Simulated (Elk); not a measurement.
# CsBr: which peaks come from the k-mesh?

CsBr (space group Pm3̄m, No. 221); a = 4.286 Å. Two runs with PBEsol in Elk differ in the mesh of k-points alone. The plot shows ε₂, with Lorentzian lines of 0.20 eV full width.

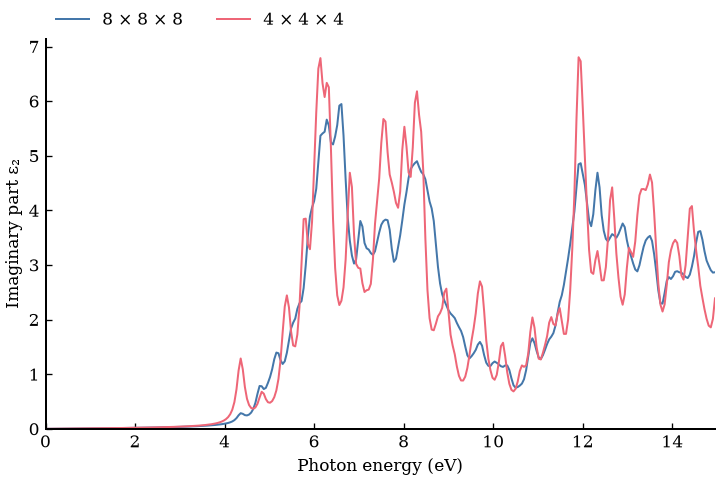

The two curves differ by up to 54 % of the tallest peak. The coarse mesh has peaks at 4.4, 5.4 and 9.7 eV where the fine one gives less than two thirds of the height. With few points each transition shows as a line of its own, so such peaks belong largely to the sampling, not to the crystal. The finer curve still shows ripples too, so it isn't settled either. The dielectric constant ε∞ is less sensitive: 3.44 on the coarse mesh and 3.42 on the fine one.

Values given without a source come from calculations.

Measured cost of this study's runs, whether or not they are used above (Elk, PBEsol, LAPW, CsBr, 2 atoms), all on 4 threads of Arm Neoverse V1, shared host:

| run | k-mesh | wall time |
| --- | --- | --- |
| SCF | 8×8×8 | 11 s |
| independent-particle spectrum | 8×8×8 | 1 s |
| SCF | 4×4×4 | 5.5 s |
| independent-particle spectrum | 4×4×4 | 0.49 s |

Each time is that of one step. Some steps read the files of earlier runs, which need not all be listed here.
